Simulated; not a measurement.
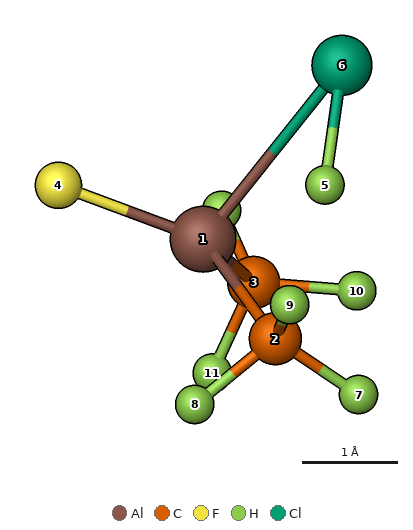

*The structure as given in the input (ball-and-stick view, seen at an oblique angle; atoms are numbered from 1 in the order of the input). Sticks mark near contacts.*

**Molecular dynamics of C$_{2}$H$_{7}$AlClF (part 1 of 2)**

C$_{2}$H$_{7}$AlClF, computed with RKS PBE0-D4/def2-SVP.

Figures and captions count atoms from 1; the log counts them from 0 in places.

## Input
```yaml
crystal:
  periodic: [false, false, false]
  atoms:
    - {symbol: Al, position_ang: [-0.556785, -0.334166, 0.206558]}
    - {symbol: C, position_ang: [1.109307, 0.344800, 1.127201]}
    - {symbol: C, position_ang: [-0.492185, -0.761097, -1.680807]}
    - {symbol: F, position_ang: [-1.531267, -1.184293, 1.242912]}
    - {symbol: H, position_ang: [-0.162319, 1.465930, 0.917963]}
    - {symbol: Cl, position_ang: [-1.376999, 1.986239, 0.440986]}
    - {symbol: H, position_ang: [1.870072, 0.675219, 0.416459]}
    - {symbol: H, position_ang: [1.425840, -0.631365, 1.524004]}
    - {symbol: H, position_ang: [1.155921, 0.999649, 2.005305]}
    - {symbol: H, position_ang: [-0.032881, 0.043199, -2.260311]}
    - {symbol: H, position_ang: [0.087764, -1.671176, -1.862158]}
    - {symbol: H, position_ang: [-1.496367, -0.932940, -2.078212]}
basis:
  gaussian: {orbitals: def2-SVP}
hamiltonian: {xc: pbe0, dispersion: d4}
md: {n_steps: 60, timestep: 0.5, temperature: 700, ensemble: nve, seed: 239, initial_velocities: maxwell_boltzmann}
```

Run on 8 threads of Arm Neoverse V1, 23 GiB of memory available, shared host.

Command:
```bash
dft run in.yaml --threads 8 --pin off --events-out ev --progress --plain --max-ram 19148MiB
```

## What the program printed
```
Functional definition: PBE0
  name "PBE0"
  cite "Adamo & Barone, J. Chem. Phys. 110, 6158 (1999) doi:10.1063/1.478522"
  cite "Perdew, Burke & Ernzerhof, Phys. Rev. Lett. 77, 3865 (1996) doi:10.1103/PhysRevLett.77.3865"
  parent pbe
  parameter a = 0.25
  parameter kappa = 0.804
  parameter beta = 0.06672455060314922
  exchange = (1 - a)*pbe_x(kappa = kappa, mu = beta*pi^2/3) + a*exact_x
  correlation = pbe_c(beta = beta)
1184 factors; integrals over basis functions are off by at most 3.6e-4 eV
mean field evaluation 1: about -23995.2131 eV, gradient 6.6e1 eV
mean field evaluation 2: about -23990.4094 eV, gradient 8.0e1 eV
mean field evaluation 4: about -24004.9858 eV, gradient 3.0e0 eV
mean field evaluation 8: about -24005.0172 eV, gradient 3.2e-2 eV
mean field -24005.01721926 eV, -882.1681116229 hartree, gradient 2.4e-5 eV, S^2 0.000000; 0 other end points of the search recorded, 0 dependent functions left out
the calculation of the forces begins
reference -24005.01725008 eV, -882.1681127554 hartree; 29, 29 occupied and 84, 84 virtual orbitals, 1184 factors
md step     0: t =     0.00 fs  T =   700.0 K  F+E_penalty+E_count = -24005.22445585 eV  E_kin = 0.904820 eV  conserved = -24004.31963586 eV  (25 SCF iters)
these checks for a lower state are left out or cut short: starts, cluster_reference, orbital_swaps, neighbouring_geometries, increment
1184 factors; integrals over basis functions are off by at most 3.7e-4 eV
mean field evaluation 16: about -24004.9673 eV, gradient 1.5e0 eV
mean field -24004.98842949 eV, -882.1670536181 hartree, gradient 7.0e-6 eV, S^2 0.000000; 0 other end points of the search recorded, 0 dependent functions left out
the calculation of the forces begins
reference -24004.98846031 eV, -882.1670547509 hartree; 29, 29 occupied and 84, 84 virtual orbitals, 1184 factors
md step     1: t =     0.50 fs  T =   678.1 K  F+E_penalty+E_count = -24005.19559809 eV  E_kin = 0.876547 eV  conserved = -24004.31905060 eV  (29 SCF iters, 3 dispersion substeps)
[... from here on the SCF iterations and repeated set-up lines of each step are left out, up to the last step ...]
md step     2: t =     1.00 fs  T =   633.3 K  F+E_penalty+E_count = -24005.13639078 eV  E_kin = 0.818639 eV  conserved = -24004.31775184 eV  (29 SCF iters, 3 dispersion substeps)
md step     3: t =     1.50 fs  T =   580.8 K  F+E_penalty+E_count = -24005.06700688 eV  E_kin = 0.750746 eV  conserved = -24004.31626080 eV  (29 SCF iters, 3 dispersion substeps)
md step     4: t =     2.00 fs  T =   537.7 K  F+E_penalty+E_count = -24005.01030793 eV  E_kin = 0.695028 eV  conserved = -24004.31527945 eV  (29 SCF iters, 3 dispersion substeps)
md step     5: t =     2.50 fs  T =   515.3 K  F+E_penalty+E_count = -24004.98133676 eV  E_kin = 0.666077 eV  conserved = -24004.31526005 eV  (29 SCF iters, 3 dispersion substeps)
md step     6: t =     3.00 fs  T =   514.1 K  F+E_penalty+E_count = -24004.98059098 eV  E_kin = 0.664497 eV  conserved = -24004.31609374 eV  (28 SCF iters, 3 dispersion substeps)
md step     7: t =     3.50 fs  T =   524.7 K  F+E_penalty+E_count = -24004.99550384 eV  E_kin = 0.678275 eV  conserved = -24004.31722911 eV  (28 SCF iters, 3 dispersion substeps)
md step     8: t =     4.00 fs  T =   534.1 K  F+E_penalty+E_count = -24005.00850238 eV  E_kin = 0.690411 eV  conserved = -24004.31809135 eV  (28 SCF iters, 3 dispersion substeps)
md step     9: t =     4.50 fs  T =   531.7 K  F+E_penalty+E_count = -24005.00570195 eV  E_kin = 0.687303 eV  conserved = -24004.31839860 eV  (28 SCF iters, 3 dispersion substeps)
md step    10: t =     5.00 fs  T =   513.2 K  F+E_penalty+E_count = -24004.98150015 eV  E_kin = 0.663314 eV  conserved = -24004.31818653 eV  (29 SCF iters, 3 dispersion substeps)
md step    11: t =     5.50 fs  T =   480.3 K  F+E_penalty+E_count = -24004.93843436 eV  E_kin = 0.620784 eV  conserved = -24004.31765038 eV  (29 SCF iters, 3 dispersion substeps)
md step    12: t =     6.00 fs  T =   439.0 K  F+E_penalty+E_count = -24004.88442691 eV  E_kin = 0.567435 eV  conserved = -24004.31699193 eV  (28 SCF iters, 3 dispersion substeps)
md step    13: t =     6.50 fs  T =   397.1 K  F+E_penalty+E_count = -24004.82969660 eV  E_kin = 0.513345 eV  conserved = -24004.31635138 eV  (28 SCF iters, 3 dispersion substeps)
md step    14: t =     7.00 fs  T =   362.5 K  F+E_penalty+E_count = -24004.78443477 eV  E_kin = 0.468615 eV  conserved = -24004.31581969 eV  (28 SCF iters, 3 dispersion substeps)
md step    15: t =     7.50 fs  T =   341.7 K  F+E_penalty+E_count = -24004.75717116 eV  E_kin = 0.441686 eV  conserved = -24004.31548533 eV  (28 SCF iters, 3 dispersion substeps)
md step    16: t =     8.00 fs  T =   338.7 K  F+E_penalty+E_count = -24004.75323962 eV  E_kin = 0.437782 eV  conserved = -24004.31545775 eV  (29 SCF iters, 3 dispersion substeps)
md step    17: t =     8.50 fs  T =   353.7 K  F+E_penalty+E_count = -24004.77303966 eV  E_kin = 0.457202 eV  conserved = -24004.31583733 eV  (27 SCF iters, 3 dispersion substeps)
md step    18: t =     9.00 fs  T =   382.1 K  F+E_penalty+E_count = -24004.81058489 eV  E_kin = 0.493950 eV  conserved = -24004.31663510 eV  (29 SCF iters, 3 dispersion substeps)
md step    19: t =     9.50 fs  T =   414.5 K  F+E_penalty+E_count = -24004.85351793 eV  E_kin = 0.535819 eV  conserved = -24004.31769921 eV  (28 SCF iters, 3 dispersion substeps)
md step    20: t =    10.00 fs  T =   438.6 K  F+E_penalty+E_count = -24004.88563071 eV  E_kin = 0.566920 eV  conserved = -24004.31871117 eV  (28 SCF iters, 3 dispersion substeps)
md step    21: t =    10.50 fs  T =   443.0 K  F+E_penalty+E_count = -24004.89187991 eV  E_kin = 0.572610 eV  conserved = -24004.31926998 eV  (28 SCF iters, 3 dispersion substeps)
md step    22: t =    11.00 fs  T =   422.0 K  F+E_penalty+E_count = -24004.86453469 eV  E_kin = 0.545485 eV  conserved = -24004.31904939 eV  (28 SCF iters, 3 dispersion substeps)
md step    23: t =    11.50 fs  T =   379.1 K  F+E_penalty+E_count = -24004.80798787 eV  E_kin = 0.489994 eV  conserved = -24004.31799340 eV  (28 SCF iters, 3 dispersion substeps)
md step    24: t =    12.00 fs  T =   327.1 K  F+E_penalty+E_count = -24004.73926596 eV  E_kin = 0.422802 eV  conserved = -24004.31646436 eV  (28 SCF iters, 3 dispersion substeps)
md step    25: t =    12.50 fs  T =   284.0 K  F+E_penalty+E_count = -24004.68221229 eV  E_kin = 0.367039 eV  conserved = -24004.31517305 eV  (28 SCF iters, 3 dispersion substeps)
md step    26: t =    13.00 fs  T =   264.5 K  F+E_penalty+E_count = -24004.65668519 eV  E_kin = 0.341892 eV  conserved = -24004.31479305 eV  (28 SCF iters, 3 dispersion substeps)
md step    27: t =    13.50 fs  T =   273.1 K  F+E_penalty+E_count = -24004.66854470 eV  E_kin = 0.353050 eV  conserved = -24004.31549450 eV  (29 SCF iters, 3 dispersion substeps)
md step    28: t =    14.00 fs  T =   301.9 K  F+E_penalty+E_count = -24004.70710608 eV  E_kin = 0.390270 eV  conserved = -24004.31683581 eV  (29 SCF iters, 3 dispersion substeps)
md step    29: t =    14.50 fs  T =   335.4 K  F+E_penalty+E_count = -24004.75159822 eV  E_kin = 0.433476 eV  conserved = -24004.31812256 eV  (28 SCF iters, 3 dispersion substeps)
md step    30: t =    15.00 fs  T =   358.0 K  F+E_penalty+E_count = -24004.78156323 eV  E_kin = 0.462704 eV  conserved = -24004.31885903 eV  (29 SCF iters, 3 dispersion substeps)
md step    31: t =    15.50 fs  T =   360.3 K  F+E_penalty+E_count = -24004.78462555 eV  E_kin = 0.465702 eV  conserved = -24004.31892315 eV  (29 SCF iters, 3 dispersion substeps)
md step    32: t =    16.00 fs  T =   340.7 K  F+E_penalty+E_count = -24004.75880074 eV  E_kin = 0.440340 eV  conserved = -24004.31846056 eV  (29 SCF iters, 3 dispersion substeps)
md step    33: t =    16.50 fs  T =   304.0 K  F+E_penalty+E_count = -24004.71062541 eV  E_kin = 0.392926 eV  conserved = -24004.31769935 eV  (28 SCF iters, 3 dispersion substeps)
md step    34: t =    17.00 fs  T =   259.1 K  F+E_penalty+E_count = -24004.65176080 eV  E_kin = 0.334927 eV  conserved = -24004.31683416 eV  (29 SCF iters, 3 dispersion substeps)
md step    35: t =    17.50 fs  T =   216.5 K  F+E_penalty+E_count = -24004.59586360 eV  E_kin = 0.279855 eV  conserved = -24004.31600815 eV  (29 SCF iters, 3 dispersion substeps)
md step    36: t =    18.00 fs  T =   186.3 K  F+E_penalty+E_count = -24004.55612390 eV  E_kin = 0.240774 eV  conserved = -24004.31534960 eV  (27 SCF iters, 3 dispersion substeps)
md step    37: t =    18.50 fs  T =   176.4 K  F+E_penalty+E_count = -24004.54303351 eV  E_kin = 0.228028 eV  conserved = -24004.31500547 eV  (24 SCF iters, 3 dispersion substeps)
md step    38: t =    19.00 fs  T =   191.0 K  F+E_penalty+E_count = -24004.56198322 eV  E_kin = 0.246861 eV  conserved = -24004.31512226 eV  (25 SCF iters, 3 dispersion substeps)
md step    39: t =    19.50 fs  T =   228.4 K  F+E_penalty+E_count = -24004.61102945 eV  E_kin = 0.295260 eV  conserved = -24004.31576956 eV  (29 SCF iters, 3 dispersion substeps)
md step    40: t =    20.00 fs  T =   280.9 K  F+E_penalty+E_count = -24004.67997043 eV  E_kin = 0.363114 eV  conserved = -24004.31685657 eV  (29 SCF iters, 3 dispersion substeps)
md step    41: t =    20.50 fs  T =   335.6 K  F+E_penalty+E_count = -24004.75193831 eV  E_kin = 0.433832 eV  conserved = -24004.31810676 eV  (30 SCF iters, 3 dispersion substeps)
md step    42: t =    21.00 fs  T =   378.1 K  F+E_penalty+E_count = -24004.80783418 eV  E_kin = 0.488719 eV  conserved = -24004.31911545 eV  (30 SCF iters, 3 dispersion substeps)
md step    43: t =    21.50 fs  T =   397.0 K  F+E_penalty+E_count = -24004.83266302 eV  E_kin = 0.513188 eV  conserved = -24004.31947524 eV  (29 SCF iters, 3 dispersion substeps)
md step    44: t =    22.00 fs  T =   389.0 K  F+E_penalty+E_count = -24004.82173532 eV  E_kin = 0.502778 eV  conserved = -24004.31895720 eV  (29 SCF iters, 3 dispersion substeps)
md step    45: t =    22.50 fs  T =   360.7 K  F+E_penalty+E_count = -24004.78391024 eV  E_kin = 0.466211 eV  conserved = -24004.31769950 eV  (28 SCF iters, 3 dispersion substeps)
md step    46: t =    23.00 fs  T =   327.2 K  F+E_penalty+E_count = -24004.73914091 eV  E_kin = 0.422883 eV  conserved = -24004.31625786 eV  (28 SCF iters, 3 dispersion substeps)
md step    47: t =    23.50 fs  T =   305.2 K  F+E_penalty+E_count = -24004.70987439 eV  E_kin = 0.394527 eV  conserved = -24004.31534702 eV  (28 SCF iters, 3 dispersion substeps)
md step    48: t =    24.00 fs  T =   305.5 K  F+E_penalty+E_count = -24004.71030826 eV  E_kin = 0.394934 eV  conserved = -24004.31537420 eV  (28 SCF iters, 3 dispersion substeps)
md step    49: t =    24.50 fs  T =   328.1 K  F+E_penalty+E_count = -24004.74025543 eV  E_kin = 0.424075 eV  conserved = -24004.31618008 eV  (28 SCF iters, 3 dispersion substeps)
md step    50: t =    25.00 fs  T =   363.7 K  F+E_penalty+E_count = -24004.78731872 eV  E_kin = 0.470075 eV  conserved = -24004.31724403 eV  (28 SCF iters, 3 dispersion substeps)
md step    51: t =    25.50 fs  T =   399.6 K  F+E_penalty+E_count = -24004.83456276 eV  E_kin = 0.516467 eV  conserved = -24004.31809562 eV  (28 SCF iters, 3 dispersion substeps)
md step    52: t =    26.00 fs  T =   424.9 K  F+E_penalty+E_count = -24004.86780104 eV  E_kin = 0.549269 eV  conserved = -24004.31853180 eV  (29 SCF iters, 3 dispersion substeps)
md step    53: t =    26.50 fs  T =   433.7 K  F+E_penalty+E_count = -24004.87912225 eV  E_kin = 0.560559 eV  conserved = -24004.31856340 eV  (28 SCF iters, 3 dispersion substeps)
md step    54: t =    27.00 fs  T =   424.6 K  F+E_penalty+E_count = -24004.86712088 eV  E_kin = 0.548844 eV  conserved = -24004.31827656 eV  (28 SCF iters, 3 dispersion substeps)
md step    55: t =    27.50 fs  T =   400.7 K  F+E_penalty+E_count = -24004.83573425 eV  E_kin = 0.517977 eV  conserved = -24004.31775759 eV  (29 SCF iters, 3 dispersion substeps)
md step    56: t =    28.00 fs  T =   368.1 K  F+E_penalty+E_count = -24004.79286110 eV  E_kin = 0.475768 eV  conserved = -24004.31709267 eV  (28 SCF iters, 3 dispersion substeps)
md step    57: t =    28.50 fs  T =   334.6 K  F+E_penalty+E_count = -24004.74887002 eV  E_kin = 0.432474 eV  conserved = -24004.31639601 eV  (29 SCF iters, 3 dispersion substeps)
md step    58: t =    29.00 fs  T =   308.6 K  F+E_penalty+E_count = -24004.71466351 eV  E_kin = 0.398841 eV  conserved = -24004.31582274 eV  (29 SCF iters, 3 dispersion substeps)
md step    59: t =    29.50 fs  T =   296.8 K  F+E_penalty+E_count = -24004.69916989 eV  E_kin = 0.383628 eV  conserved = -24004.31554168 eV  (30 SCF iters, 3 dispersion substeps)
these checks for a lower state are left out or cut short: starts, cluster_reference, orbital_swaps, neighbouring_geometries, increment
1184 factors; integrals over basis functions are off by at most 6.3e-4 eV
mean field evaluation 480: about -24004.4982 eV, gradient 1.0e-1 eV
mean field -24004.49817761 eV, -882.1490371940 hartree, gradient 1.1e-5 eV, S^2 0.000000; 0 other end points of the search recorded, 0 dependent functions left out
the calculation of the forces begins
reference -24004.49820788 eV, -882.1490383062 hartree; 29, 29 occupied and 84, 84 virtual orbitals, 1184 factors
1184 factors; integrals over basis functions are off by at most 6.3e-4 eV
mean field -24004.49817761 eV, -882.1490371940 hartree, gradient 1.1e-5 eV, S^2 0.000000; 1 other end points of the search recorded, 0 dependent functions left out
the calculation of the forces begins
reference -24004.49820788 eV, -882.1490383062 hartree; 29, 29 occupied and 84, 84 virtual orbitals, 1184 factors
md step    60: t =    30.00 fs  T =   302.5 K  F+E_penalty+E_count = -24004.70670144 eV  E_kin = 0.391027 eV  conserved = -24004.31567488 eV  (26 SCF iters, 3 dispersion substeps)
```

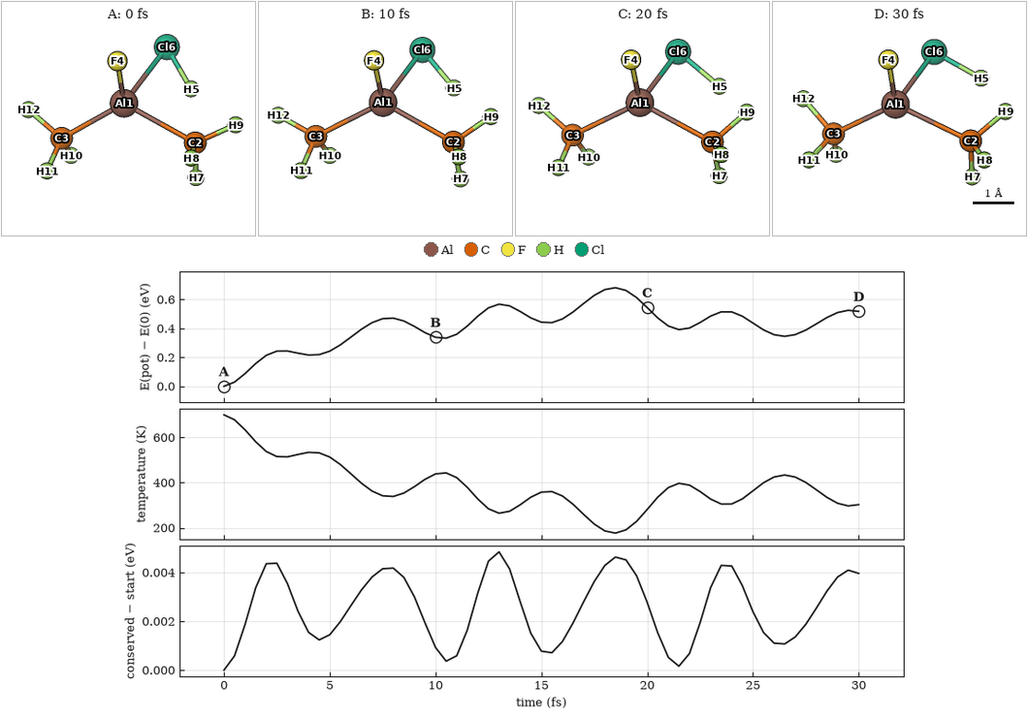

*Frames of the molecular dynamics (ball-and-stick, seen at a tilt) above the curves, on which the letters mark them.*

The trajectory kept here has 61 frames over 30 fs. The temperature starts at 700 K, ranges from 176 to 700 K and averages 325 K over the second half. The potential energy ends 0.518 eV above its first value. The conserved quantity stays within 0.0048 eV. After an unweighted best fit of the last frame on the first, the root-mean-square displacement is 0.29 Å, and H5 has moved furthest (0.54 Å).

```
Total energy: -24004.70673170 eV, -882.1567014154 hartree
Atom 0 at    -0.539161    -0.325328     0.207839 Å, force     1.454213    -0.274164     1.316048 eV/Å
Atom 1 at     1.108388     0.419125     1.222596 Å, force     0.170486     1.163035    -1.615139 eV/Å
Atom 2 at    -0.596023    -0.624258    -1.685670 Å, force    -1.893200    -1.231907    -1.532828 eV/Å
Atom 3 at    -1.573989    -1.163058     1.249312 Å, force     0.020177     0.044333    -0.344006 eV/Å
Atom 4 at    -0.202648     2.148190     1.100747 Å, force    -0.886161    -0.405257    -0.578707 eV/Å
Atom 5 at    -1.311186     1.846270     0.396830 Å, force    -0.145216     1.691972     0.364161 eV/Å
Atom 6 at     1.903520     0.814810     0.467934 Å, force    -1.294095    -0.141190     1.033331 eV/Å
Atom 7 at     1.704271    -0.237628     1.813319 Å, force     0.546134    -1.156263     0.826866 eV/Å
Atom 8 at     0.839505     1.236819     1.978602 Å, force     0.320857    -0.573027    -0.711659 eV/Å
Atom 9 at    -0.137834     0.073322    -2.414314 Å, force     0.267547    -0.146612     0.421392 eV/Å
Atom 10 at    -0.275458    -1.687574    -1.938020 Å, force    -0.074900     1.035031     0.165053 eV/Å
Atom 11 at    -1.716198    -0.629856    -2.025970 Å, force     1.514156    -0.005952     0.655488 eV/Å
Dipole moment:     0.219057     0.623515    -0.140423 e Å
```

## Trajectory as extended XYZ (Å, eV, eV/Å), 18 of the 61 frames kept, from step=0 to step=60
```
12
Properties=species:S:1:pos:R:3:forces:R:3 step=0 time_fs=0.0 energy=-24005.22446 temperature=700.0
Al   -0.5568   -0.3342    0.2066    0.2954   0.2049  -0.3422
C     1.1093    0.3448    1.1272   -0.2887  -0.0142  -0.1342
C    -0.4922   -0.7611   -1.6808   -0.0160   0.0557   0.2862
F    -1.5313   -1.1843    1.2429   -0.3252  -0.2751   0.3452
H    -0.1623    1.4659    0.9180    0.0550   0.0133   0.0630
Cl   -1.3770    1.9862    0.4410   -0.0529   0.0351  -0.0172
H     1.8701    0.6752    0.4165    0.2280   0.0833  -0.1891
H     1.4258   -0.6314    1.5240    0.0724  -0.2212   0.0898
H     1.1559    0.9996    2.0053    0.0042   0.1690   0.2104
H    -0.0329    0.0432   -2.2603    0.1289   0.2227  -0.1787
H     0.0878   -1.6712   -1.8622    0.1602  -0.2413  -0.0351
H    -1.4964   -0.9329   -2.0782   -0.2614  -0.0322  -0.0980
```
